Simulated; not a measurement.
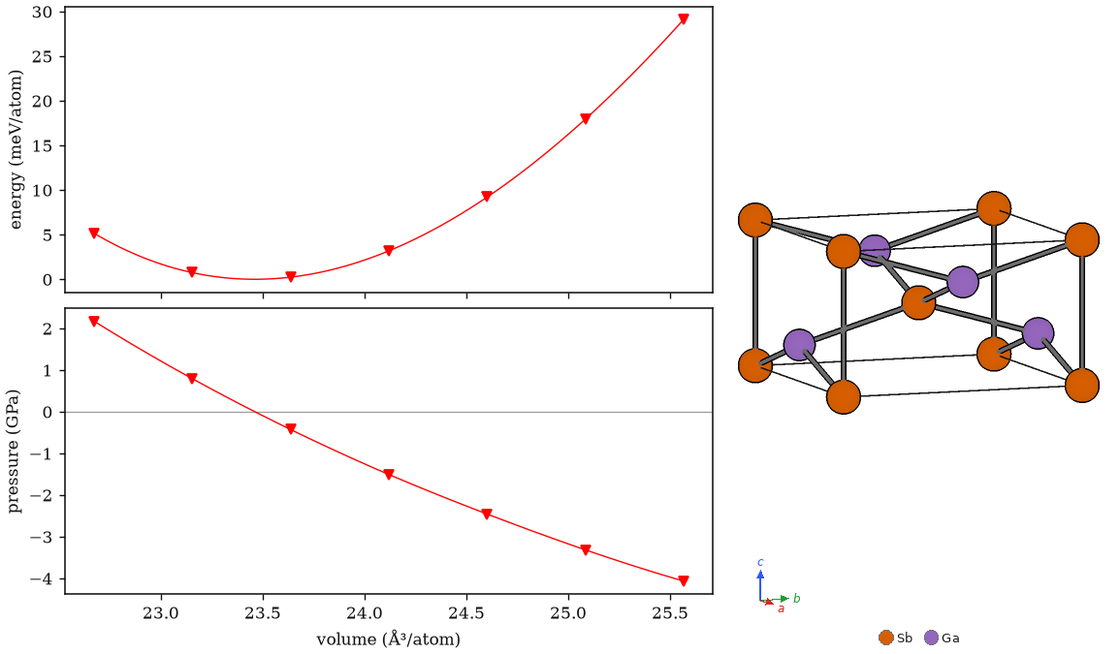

The figure shows the energy and pressure against volume for GaSb, space group I-4m2 (No. 119). The conventional cell is drawn beside the plot.

Cell as given: a = 4.206 Å, b = 4.206 Å, c = 4.206 Å, α = 98.22°, β = 98.22°, γ = 135.56°; 2 atoms.

Computed with an electronic-structure code: all-electron LAPW DFT, no spin polarisation; energies at scaled volumes of the given cell, shape and fractions fixed, counted from the fit's minimum, third-order Birch-Murnaghan fit. Level: r2SCAN.

- k mesh: 10×10×10
- occupations: Fermi–Dirac
- smearing width: 0.05 eV
- potentials: all electron LAPW, scalar relativistic
- program settings: basis error eV/atom 0.001

Q: Give the fitted equation-of-state parameters.

A: A third-order Birch–Murnaghan fit gives V0 = 23.46 Å³/atom, B0 = 58.3 GPa and B′ = 4.8.

Q: What does the pressure do across the range?

A: It falls from 2.17 GPa at volume 22.67 Å³/atom to −4.07 GPa at 25.57 Å³/atom, and changes sign near 23.47 Å³/atom.

Limits of the calculation: shape and atomic fractions are frozen while scaling, which makes layered, chain and framework solids too stiff.

The r2SCAN equation of state behind this (2 atoms in its input) took 6.6 min of wall time on one thread of Arm Neoverse V1. The host was shared, and the program was a development build.
